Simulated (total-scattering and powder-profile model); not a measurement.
# What X-rays and neutrons weigh differently in RbNiCl₃

RbNiCl₃ (space group P6₃/mmc, No. 194), a = 6.955 Å and c = 5.906 Å. Both functions were computed from this structure, cut at Q = 40 Å⁻¹.

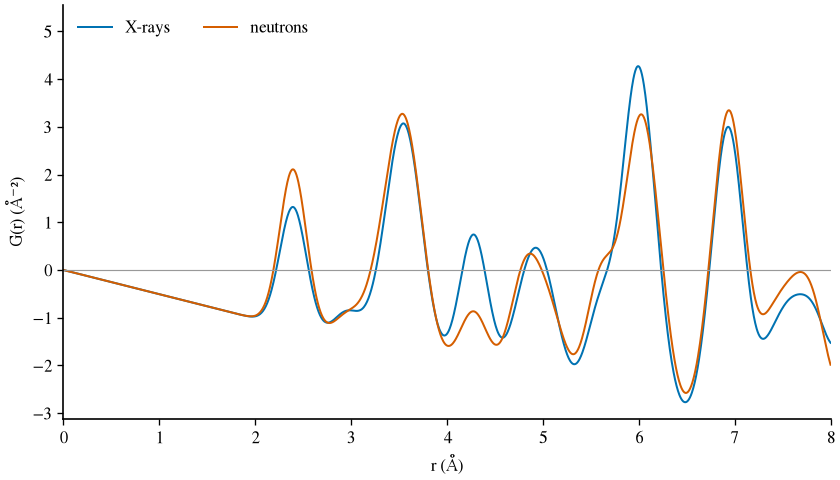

Every pair of atoms contributes at the same distance to both curves, but not with the same weight, since it counts by the product of what both atoms scatter. Rb–Rb pairs, nearest at 4.98 Å, have a weight of 2.54 with X-rays and 0.59 with neutrons (1 would be a pair of average scatterers). X-rays weigh atoms by their electrons (Rb 37, Ni 28 and Cl 17), neutrons by nuclear scattering lengths (Rb 7.1 fm, Ni 10.3 fm and Cl 9.6 fm).
